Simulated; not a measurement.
# NbGa₃ in the zone of its parent lattice

NbGa₃ in the tetragonal space group I4/mmm; a = 3.793 Å and c = 8.705 Å. The primitive cell is four times as large as that of a simpler lattice with one atom a cell, if the elements that take turns on its sites are counted as one. Each dot is a state; its area is the share of a small-cell state that it holds at that k. Computed with LDA (a plane-wave cutoff of 420 eV and 12 × 12 × 12 k-points). Zero is the Fermi level. Labels are those of the small cell's zone, taken as ideal and cubic; the true cell is far from cubic, so points that a cubic lattice makes alike can differ here.

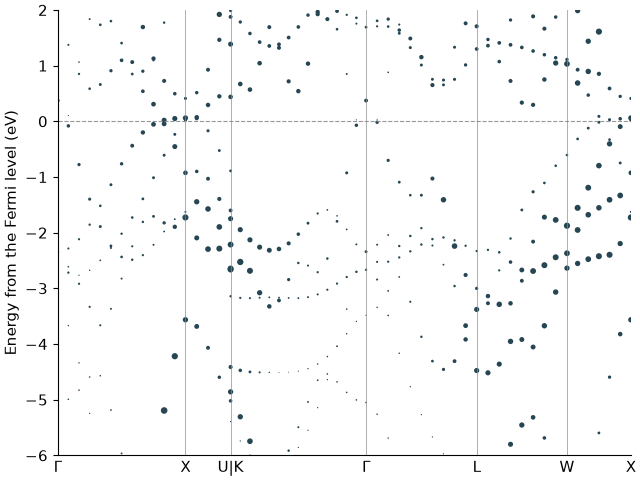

Between −5.0 eV and the Fermi level, under 1 % of the weight lies in levels that hold at least 0.8 of a state (levels at one energy counted together), and 63 % in levels under half. In this range no band of the simple lattice runs through unbroken. Deeper bands aren't counted, and may be mixed less or more.

At this cell the functional itself gives a pressure of −5 GPa. Spin–orbit coupling is left out.

Cost of the run (SCF, states at listed k-points, bands and DOS, LDA, NbGa3, 4 atoms, k-mesh 12×12×12, cutoff 420 eV, dense mesh 18×18×18): 19 s of wall time on 4 threads of Intel Xeon Platinum 8259CL at 2.50GHz (Skylake/Cascade Lake), shared host.
